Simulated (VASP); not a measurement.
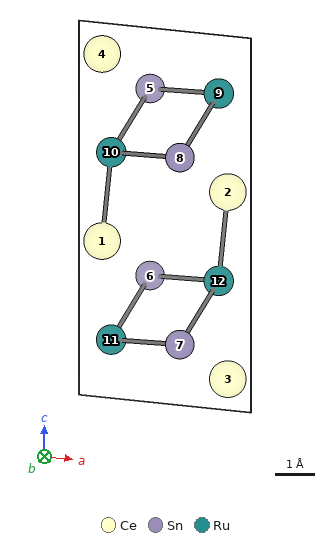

*The structure as given in the input (ball-and-stick view of the reduced cell, along the b axis; atoms are numbered from 1 in the order of the input).*

# Efg calculation of CeSnRu (part 1 of 5)

CeSnRu (12 atoms in the cell), computed with Kohn-Sham DFT of a periodic cell, PBEsol, DFT+U, VASP PAW PBE potentials, recommended, spin-polarised (VASP 6.6.1).

The structure derives from a Materials Project entry.

OSZICAR:
```
N       E                     dE             d eps       ncg     rms          rms(c)
DAV:   1     0.212017397522E+04    0.21202E+04   -0.50186E+04 30742   0.160E+03
DAV:   2     0.395755970281E+03   -0.17244E+04   -0.16323E+04 33568   0.526E+02
DAV:   3    -0.355795565757E+02   -0.43134E+03   -0.41491E+03 36064   0.241E+02
DAV:   4    -0.849611868205E+02   -0.49382E+02   -0.47585E+02 45158   0.839E+01
DAV:   5    -0.882240592550E+02   -0.32629E+01   -0.31969E+01 52232   0.257E+01    0.442E+01
DAV:   6    -0.866294458752E+02    0.15946E+01   -0.70673E+01 44808   0.259E+01    0.298E+01
DAV:   7    -0.904914828323E+02   -0.38620E+01   -0.25951E+02 51178   0.638E+01    0.231E+01
DAV:   8    -0.873082632502E+02    0.31832E+01   -0.29462E+01 47480   0.193E+01    0.168E+01
DAV:   9    -0.839499086962E+02    0.33584E+01   -0.76851E+00 51632   0.964E+00    0.948E+00
DAV:  10    -0.828653647470E+02    0.10845E+01   -0.22589E+00 56464   0.549E+00    0.578E+00
DAV:  11    -0.824147423358E+02    0.45062E+00   -0.10945E+00 54960   0.378E+00    0.295E+00
DAV:  12    -0.823383761994E+02    0.76366E-01   -0.34449E-01 58624   0.189E+00    0.176E+00
DAV:  13    -0.823232392549E+02    0.15137E-01   -0.10558E-01 59144   0.117E+00    0.138E+00
DAV:  14    -0.823182261812E+02    0.50131E-02   -0.64257E-02 56196   0.946E-01    0.828E-01
DAV:  15    -0.823328762900E+02   -0.14650E-01   -0.25168E-01 50952   0.163E+00    0.113E+00
DAV:  16    -0.823248760280E+02    0.80003E-02   -0.64126E-02 51766   0.896E-01    0.419E-01
DAV:  17    -0.823265645781E+02   -0.16886E-02   -0.89959E-03 58104   0.294E-01    0.391E-01
DAV:  18    -0.823272282235E+02   -0.66365E-03   -0.17976E-03 55994   0.126E-01    0.414E-01
DAV:  19    -0.823267608186E+02    0.46740E-03   -0.86747E-04 59472   0.991E-02    0.419E-01
DAV:  20    -0.823249369180E+02    0.18239E-02   -0.42947E-03 52332   0.197E-01    0.369E-01
DAV:  21    -0.823238557036E+02    0.10812E-02   -0.77078E-03 47776   0.249E-01    0.286E-01
DAV:  22    -0.823240092626E+02   -0.15356E-03   -0.54542E-04 49400   0.604E-02    0.285E-01
DAV:  23    -0.823239730862E+02    0.36176E-04   -0.16624E-04 47912   0.411E-02    0.302E-01
DAV:  24    -0.823234972917E+02    0.47579E-03   -0.17242E-03 45568   0.120E-01    0.292E-01
DAV:  25    -0.823234615879E+02    0.35704E-04   -0.28677E-03 47752   0.151E-01    0.247E-01
DAV:  26    -0.823239204162E+02   -0.45883E-03   -0.22874E-03 48816   0.128E-01    0.171E-01
DAV:  27    -0.823246923564E+02   -0.77194E-03   -0.20432E-03 46880   0.133E-01    0.106E-01
DAV:  28    -0.823250949968E+02   -0.40264E-03   -0.28926E-03 45216   0.171E-01    0.118E-01
DAV:  29    -0.823250042610E+02    0.90736E-04   -0.28337E-04 46056   0.594E-02    0.939E-02
DAV:  30    -0.823248819145E+02    0.12235E-03   -0.30197E-04 51392   0.532E-02    0.770E-02
DAV:  31    -0.823247907843E+02    0.91130E-04   -0.50959E-04 48760   0.620E-02    0.390E-02
DAV:  32    -0.823247983350E+02   -0.75508E-05   -0.19144E-04 47400   0.364E-02    0.181E-02
DAV:  33    -0.823248029534E+02   -0.46183E-05   -0.32991E-05 42432   0.189E-02    0.126E-02
DAV:  34    -0.823248023065E+02    0.64690E-06   -0.44522E-06 41256   0.720E-03    0.776E-03
DAV:  35    -0.823248028849E+02   -0.57840E-06   -0.42070E-06 40088   0.645E-03    0.903E-03
DAV:  36    -0.823248030191E+02   -0.13424E-06   -0.17708E-06 36072   0.440E-03    0.727E-03
DAV:  37    -0.823248024981E+02    0.52095E-06   -0.25759E-06 38168   0.532E-03    0.335E-03
DAV:  38    -0.823248025209E+02   -0.22759E-07   -0.27265E-07 27656   0.214E-03
   1 F= -.82324803E+02 E0= -.82297482E+02  d E =-.546410E-01  mag=     0.0000
```

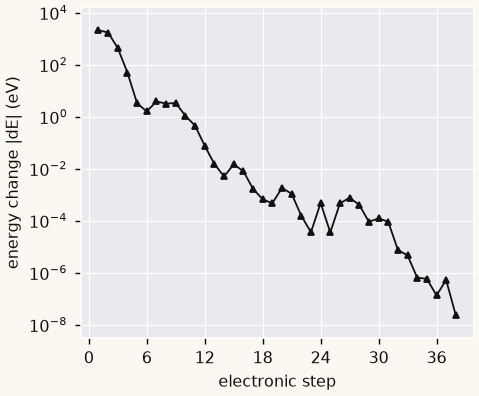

*Convergence of the self-consistent field: energy change |dE| against the electronic step.*

It takes 38 electronic steps. The density is held fixed in the first few steps, and dE rises again when its update begins.

Parts of OUTCAR:
```
PREC = Accurate
   ENCUT = 300
   EDIFF = 1E-7
   ISMEAR = -1
   LREAL = False
   LASPH = True
   NELM = 100
   ISIF = 2
   ISPIN = 2
   LORBIT = 11
   GGA = PS

 ion  position               nearest neighbor table
   1  0.866  0.866  0.583-  10 2.31  11 2.83   7 3.45   7 3.45
   2  0.134  0.134  0.417-  12 2.31   9 2.83   5 3.45   5 3.45
   3  0.135  0.135  0.917-   9 2.31  12 2.83   6 3.45   6 3.45
   4  0.865  0.865  0.083-  11 2.31  10 2.83   8 3.45   8 3.45
   5  0.586  0.586  0.162-   9 2.70   9 2.70  10 2.80   8 3.03   7 3.33   2 3.45   2 3.45
   6  0.587  0.587  0.662-  12 2.70  12 2.70  11 2.80   7 3.03   8 3.34   3 3.45   3 3.45
   7  0.414  0.414  0.838-  11 2.70  11 2.70  12 2.80   6 3.03   5 3.33   1 3.45   1 3.45
   8  0.413  0.413  0.338-  10 2.70  10 2.70   9 2.80   5 3.03   6 3.34   4 3.45   4 3.45
   9  0.187  0.187  0.156-   3 2.31   5 2.70   5 2.70   8 2.80   2 2.83  10 3.17  10 3.17
  10  0.812  0.812  0.343-   1 2.31   8 2.70   8 2.70   5 2.80   4 2.83   9 3.17   9 3.17
  11  0.813  0.813  0.844-   4 2.31   7 2.70   7 2.70   6 2.80   1 2.83  12 3.17  12 3.17
  12  0.188  0.188  0.657-   2 2.31   6 2.70   6 2.70   7 2.80   3 2.83  11 3.17  11 3.17

  LATTYP: Found a base centered monoclinic cell.
 ALAT       =    11.7945154336
 B/A-ratio  =     0.4100817662
 C/A-ratio  =     0.8468969605
 COS(beta)  =    -0.2644550686

  Lattice vectors:

 A1 = (   5.8972577168,  -2.4183578600,   0.0000000000)
 A2 = (   5.8972577168,   2.4183578600,   0.0000000000)
 A3 = (  -2.6415727294,   0.0000000000,   9.6331202497)

Analysis of symmetry for initial positions (statically):
=====================================================================
 Subroutine PRICEL returns:
 Original cell was already a primitive cell.

 Routine SETGRP: Setting up the symmetry group for a
 base centered monoclinic supercell.

 Subroutine GETGRP returns: Found  4 space group operations
 (whereof  4 operations were pure point group operations)
 out of a pool of  4 trial point group operations.

The static configuration has the point symmetry C_2h.

Analysis of symmetry for dynamics (positions and initial velocities):
=====================================================================
 Subroutine PRICEL returns:
 Original cell was already a primitive cell.

 Routine SETGRP: Setting up the symmetry group for a
 base centered monoclinic supercell.

 Subroutine GETGRP returns: Found  4 space group operations
 (whereof  4 operations were pure point group operations)
 out of a pool of  4 trial point group operations.

The dynamic configuration has the point symmetry C_2h.

Analysis of structural, dynamic, and magnetic symmetry:
=====================================================================
 Subroutine PRICEL returns:
 Original cell was already a primitive cell.

 Routine SETGRP: Setting up the symmetry group for a
 base centered monoclinic supercell.

 Subroutine GETGRP returns: Found  4 space group operations
 (whereof  4 operations were pure point group operations)
 out of a pool of  4 trial point group operations.

The overall configuration has the point symmetry C_2h.

 Subroutine INISYM returns: Found  4 space group operations
 (whereof  4 operations are pure point group operations),
 and found     1 'primitive' translations

----------------------------------------------------------------------------------------

                                     Primitive cell

  volume of cell :     274.7689

  direct lattice vectors                    reciprocal lattice vectors
     5.897257717 -2.418357860  0.000000000     0.084785170 -0.206751866  0.023249600
     5.897257717  2.418357860  0.000000000     0.084785170  0.206751866  0.023249600
    -2.641572729  0.000000000  9.633120250     0.000000000  0.000000000  0.103808525

  length of vectors
     6.373860943  6.373860943  9.988739271     0.224667316  0.224667316  0.103808525

  position of ions in fractional coordinates (direct lattice)
     0.865523760  0.865523760  0.582933710
     0.134476240  0.134476240  0.417066290
     0.134889640  0.134889640  0.916944880
     0.865110360  0.865110360  0.083055120
     0.585997480  0.585997480  0.161957860
     0.586801280  0.586801280  0.661690100
     0.414002520  0.414002520  0.838042140
     0.413198720  0.413198720  0.338309900
     0.187016590  0.187016590  0.156228710
     0.812399970  0.812399970  0.343024080
     0.812983410  0.812983410  0.843771290
     0.187600030  0.187600030  0.656975920

  ion indices of the primitive-cell ions
   primitive index   ion index
                 1           1
                 2           2
                 3           3
                 4           4
                 5           5
                 6           6
                 7           7
                 8           8
                 9           9
                10          10
                11          11
                12          12

----------------------------------------------------------------------------------------

 KPOINTS: regular mesh

Automatic generation of k-mesh.
 Grid dimensions read from file:
 generate k-points for:    8    8    4

 Generating k-lattice:

  Cartesian coordinates                     Fractional coordinates (reciprocal lattice)
     0.010598146 -0.025843983  0.002906200     0.125000000  0.000000000  0.000000000
     0.010598146  0.025843983  0.002906200     0.000000000  0.125000000  0.000000000
     0.000000000  0.000000000  0.025952131     0.000000000  0.000000000  0.250000000

  Length of vectors
     0.028083415  0.028083415  0.025952131

  Shift w.r.t. Gamma in fractional coordinates (k-lattice)
     0.000000000  0.000000000  0.000000000

 Subroutine IBZKPT returns following result:
 ===========================================

 Found     78 irreducible k-points:

 Following reciprocal coordinates:
            Coordinates               Weight
  0.000000  0.000000  0.000000      1.000000
  0.125000  0.000000  0.000000      4.000000
  0.250000  0.000000  0.000000      4.000000
  0.375000 -0.000000  0.000000      4.000000
  0.500000  0.000000  0.000000      2.000000
  0.125000  0.125000  0.000000      2.000000
  0.250000  0.125000  0.000000      4.000000
  0.375000  0.125000  0.000000      4.000000
  0.500000  0.125000  0.000000      4.000000
 -0.375000  0.125000 -0.000000      4.000000
 -0.250000  0.125000  0.000000      4.000000
 -0.125000  0.125000  0.000000      2.000000
  0.250000  0.250000  0.000000      2.000000
  0.375000  0.250000  0.000000      4.000000
  0.500000  0.250000  0.000000      4.000000
 -0.375000  0.250000 -0.000000      4.000000
 -0.250000  0.250000  0.000000      2.000000
  0.375000  0.375000  0.000000      2.000000
  0.500000  0.375000  0.000000      4.000000
 -0.375000  0.375000  0.000000      2.000000
  0.500000  0.500000  0.000000      1.000000
  0.000000  0.000000  0.250000      2.000000
  0.125000  0.000000  0.250000      4.000000
  0.250000  0.000000  0.250000      4.000000
 [... further k-points ...]
   k-points           NKPTS =     78   k-points in BZ     NKDIM =     78   number of bands    NBANDS=     98
   number of dos      NEDOS =    301   number of ions     NIONS =     12
   total plane-waves  NPLWV =  72576
   dimension x,y,z NGX =    36 NGY =   36 NGZ =   56
   dimension x,y,z NGXF=    72 NGYF=   72 NGZF=  112
   ions per type =               4   4   4
   NGX,Y,Z   is equivalent  to a cutoff of   9.39,  9.39,  9.32 a.u.
   NGXF,Y,Z  is equivalent  to a cutoff of  18.78, 18.78, 18.64 a.u.
 SYSTEM =  unknown system
   PREC   = accura    normal or accurate (medium, high low for compatibility)
   ISTART =      0    job   : 0-new  1-cont  2-samecut
   ICHARG =      2    charge: 1-file 2-atom 10-const
   ISPIN  =      2    spin polarized calculation?
   LNONCOLLINEAR =      F non collinear calculations
   LSORBIT =      F    spin-orbit coupling
   LASPH  =      T    aspherical Exc in radial PAW
   ENCUT  =  300.0 eV  22.05 Ry    4.70 a.u.   9.00  9.00 14.11*2*pi/ulx,y,z
   NELM   =    100;   NELMIN=  2; NELMDL= -5     # of ELM steps
   EDIFF  = 0.1E-06   stopping-criterion for ELM
   LREAL  =      F    real-space projection
   EDIFFG = 0.1E-05   stopping-criterion for IOM
   NSW    =      0    number of steps for IOM
   IBRION =     -1    ionic relax: 0-MD 1-quasi-New 2-CG
   NFREE  =      0    steps in history (QN), initial steepest desc. (CG)
   ISIF   =      2    stress and relaxation
   ISYM   =      2    0-nonsym 1-usesym 2-fastsym
   POTIM  = 0.5000    time-step for ionic-motion
   TEBEG  =    0.0;   TEEND  =   0.0 temperature during run
   PSTRESS=    0.0 pullay stress
   NELECT =     160.0000    total number of electrons
   NUPDOWN=      -1.0000    fix difference up-down
   EMIN   =  10.00;   EMAX   =-10.00  energy-range for DOS
   EFERMI =   0.00;   METHOD = LEGACY
   ISMEAR =    -1;   SIGMA  =   0.05  broadening in eV -4-tet -1-fermi 0-gaus
   EFERMI_NEDOS =   21; number of points for ismear=-14 and -15
   IALGO  =     38    algorithm
   IMIX   =      4    mixing-type and parameters
     AMIX     =   0.40;   BMIX     =  1.00
     AMIX_MAG =   1.60;   BMIX_MAG =  1.00
  volume/ion in A,a.u.               =      22.90       154.52
  Fermi-wavevector in a.u.,A,eV,Ry     =   1.367075  2.583397 25.427840  1.868893
  Thomas-Fermi vector in A             =   2.493159
   LORBIT       =     11    0 simple, 1 ext, 2 COOP (PROOUT), +10 PAW based schemes
 LDA+U is selected, type is set to LDAUTYPE =  2
   angular momentum for each species LDAUL =     3   -1   -1
   U (eV)           for each species LDAUU =   5.0  0.0  0.0
   J (eV)           for each species LDAUJ =   0.0  0.0  0.0
   GGA     = PS    functional components
   LHFCALC =     F    Hartree Fock is set to
   AEXX    =    0.0000 exact exchange contribution
   IVDW    =     0    specifies the selected vdW correction
   LEPSILON=     F    determine dielectric tensor
   LRPA    =     F    only Hartree local field effects (RPA)
 spin polarized calculation
  energy-cutoff  :      300.00
  volume of cell :      274.77
 maximum number of plane-waves:      3266
   NGX = 17   NGY = 17   NGZ = 29

 number of electron     160.0000013 magnetization       0.0000568

atom =   1  type =  1  l = 3

 onsite density matrix

spin component  1

  0.0122 -0.0015 -0.0002 -0.0000  0.0000  0.0000  0.0000
 -0.0015  0.0208  0.0007 -0.0000  0.0000 -0.0000 -0.0000
 -0.0002  0.0007  0.0870 -0.0000  0.0000 -0.0000 -0.0000
 -0.0000 -0.0000 -0.0000  0.1588 -0.0402  0.0057 -0.0010
  0.0000  0.0000  0.0000 -0.0402  0.0956 -0.0153  0.0065
  0.0000 -0.0000 -0.0000  0.0057 -0.0153  0.0267  0.0003
  0.0000 -0.0000 -0.0000 -0.0010  0.0065  0.0003  0.0216

spin component  2

  0.0122 -0.0015 -0.0002 -0.0000  0.0000  0.0000  0.0000
 -0.0015  0.0208  0.0007 -0.0000  0.0000 -0.0000 -0.0000
 -0.0002  0.0007  0.0870 -0.0000  0.0000 -0.0000 -0.0000
 -0.0000 -0.0000 -0.0000  0.1588 -0.0402  0.0057 -0.0010
  0.0000  0.0000  0.0000 -0.0402  0.0956 -0.0153  0.0065
  0.0000 -0.0000 -0.0000  0.0057 -0.0153  0.0267  0.0003
  0.0000 -0.0000 -0.0000 -0.0010  0.0065  0.0003  0.0216

 occupancies and eigenvectors

  o =  0.0119  v =  0.0000  0.0000  0.0000  0.0000  0.0000  0.0000  0.0000  0.9852  0.1712  0.0005  0.0000 -0.0000 -0.0000 -0.0000      0.0000  0.0000  0.0000  0.0000  0.0000  0.0000  0.0000  0.0000  0.0000  0.0000  0.0000  0.0000  0.0000  0.0000
  o =  0.0119  v =  0.9852  0.1712  0.0005  0.0000 -0.0000 -0.0000 -0.0000  0.0000  0.0000  0.0000  0.0000  0.0000  0.0000  0.0000      0.0000  0.0000  0.0000  0.0000  0.0000  0.0000  0.0000  0.0000  0.0000  0.0000  0.0000  0.0000  0.0000  0.0000
  o =  0.0201  v =  0.0000  0.0000  0.0000  0.0000  0.0000  0.0000  0.0000 -0.0000  0.0000 -0.0000 -0.0273 -0.1782 -0.4334  0.8830      0.0000  0.0000  0.0000  0.0000  0.0000  0.0000  0.0000  0.0000  0.0000  0.0000  0.0000  0.0000  0.0000  0.0000
  o =  0.0201  v = -0.0000  0.0000 -0.0000 -0.0273 -0.1781 -0.4333  0.8831  0.0000  0.0000  0.0000  0.0000  0.0000  0.0000  0.0000      0.0000  0.0000  0.0000  0.0000  0.0000  0.0000  0.0000  0.0000  0.0000  0.0000  0.0000  0.0000  0.0000  0.0000
  o =  0.0211  v =  0.0000  0.0000  0.0000  0.0000  0.0000  0.0000  0.0000  0.1712 -0.9852  0.0111 -0.0000 -0.0000 -0.0000  0.0000      0.0000  0.0000  0.0000  0.0000  0.0000  0.0000  0.0000  0.0000  0.0000  0.0000  0.0000  0.0000  0.0000  0.0000
  o =  0.0211  v =  0.1712 -0.9852  0.0111 -0.0000 -0.0000 -0.0000  0.0000  0.0000  0.0000  0.0000  0.0000  0.0000  0.0000  0.0000      0.0000  0.0000  0.0000  0.0000  0.0000  0.0000  0.0000  0.0000  0.0000  0.0000  0.0000  0.0000  0.0000  0.0000
  o =  0.0243  v =  0.0000  0.0000  0.0000  0.0000  0.0000  0.0000  0.0000 -0.0000  0.0000 -0.0000 -0.0122 -0.1531 -0.8743 -0.4604      0.0000  0.0000  0.0000  0.0000  0.0000  0.0000  0.0000  0.0000  0.0000  0.0000  0.0000  0.0000  0.0000  0.0000
  o =  0.0243  v = -0.0000  0.0000 -0.0000 -0.0122 -0.1531 -0.8744 -0.4603  0.0000  0.0000  0.0000  0.0000  0.0000  0.0000  0.0000      0.0000  0.0000  0.0000  0.0000  0.0000  0.0000  0.0000  0.0000  0.0000  0.0000  0.0000  0.0000  0.0000  0.0000
  o =  0.0789  v =  0.0000  0.0000 -0.0000  0.4507  0.8646 -0.2041  0.0882  0.0000  0.0000  0.0000  0.0000  0.0000  0.0000  0.0000      0.0000  0.0000  0.0000  0.0000  0.0000  0.0000  0.0000  0.0000  0.0000  0.0000  0.0000  0.0000  0.0000  0.0000
  o =  0.0789  v =  0.0000  0.0000  0.0000  0.0000  0.0000  0.0000  0.0000  0.0000  0.0000 -0.0000  0.4507  0.8645 -0.2041  0.0882      0.0000  0.0000  0.0000  0.0000  0.0000  0.0000  0.0000  0.0000  0.0000  0.0000  0.0000  0.0000  0.0000  0.0000
  o =  0.0870  v =  0.0024 -0.0109 -0.9999 -0.0000 -0.0000  0.0000  0.0000  0.0000  0.0000  0.0000  0.0000  0.0000  0.0000  0.0000      0.0000  0.0000  0.0000  0.0000  0.0000  0.0000  0.0000  0.0000  0.0000  0.0000  0.0000  0.0000  0.0000  0.0000
  o =  0.0870  v =  0.0000  0.0000  0.0000  0.0000  0.0000  0.0000  0.0000  0.0024 -0.0109 -0.9999 -0.0000 -0.0000  0.0000  0.0000      0.0000  0.0000  0.0000  0.0000  0.0000  0.0000  0.0000  0.0000  0.0000  0.0000  0.0000  0.0000  0.0000  0.0000
  o =  0.1793  v =  0.0000  0.0000  0.0000 -0.8922  0.4442 -0.0779  0.0238  0.0000  0.0000  0.0000  0.0000  0.0000  0.0000  0.0000      0.0000  0.0000  0.0000  0.0000  0.0000  0.0000  0.0000  0.0000  0.0000  0.0000  0.0000  0.0000  0.0000  0.0000
  o =  0.1794  v =  0.0000  0.0000  0.0000  0.0000  0.0000  0.0000  0.0000  0.0000  0.0000  0.0000 -0.8922  0.4443 -0.0779  0.0239      0.0000  0.0000  0.0000  0.0000  0.0000  0.0000  0.0000  0.0000  0.0000  0.0000  0.0000  0.0000  0.0000  0.0000

atom =   2  type =  1  l = 3

 onsite density matrix

spin component  1

  0.0122 -0.0015 -0.0002 -0.0000  0.0000  0.0000  0.0000
 -0.0015  0.0208  0.0007 -0.0000  0.0000 -0.0000 -0.0000
 -0.0002  0.0007  0.0870 -0.0000  0.0000 -0.0000 -0.0000
 -0.0000 -0.0000 -0.0000  0.1588 -0.0402  0.0057 -0.0010
  0.0000  0.0000  0.0000 -0.0402  0.0956 -0.0153  0.0065
  0.0000 -0.0000 -0.0000  0.0057 -0.0153  0.0267  0.0003
  0.0000 -0.0000 -0.0000 -0.0010  0.0065  0.0003  0.0216

spin component  2
```

Run time: the VASP run behind this (12 atoms in its input) needed 78 min of wall time on one MPI rank of Intel Xeon 6975P-C (Granite Rapids). Command: `mpirun -np 1 vasp_std > vasp.out`. The host was shared, so the time is rough.
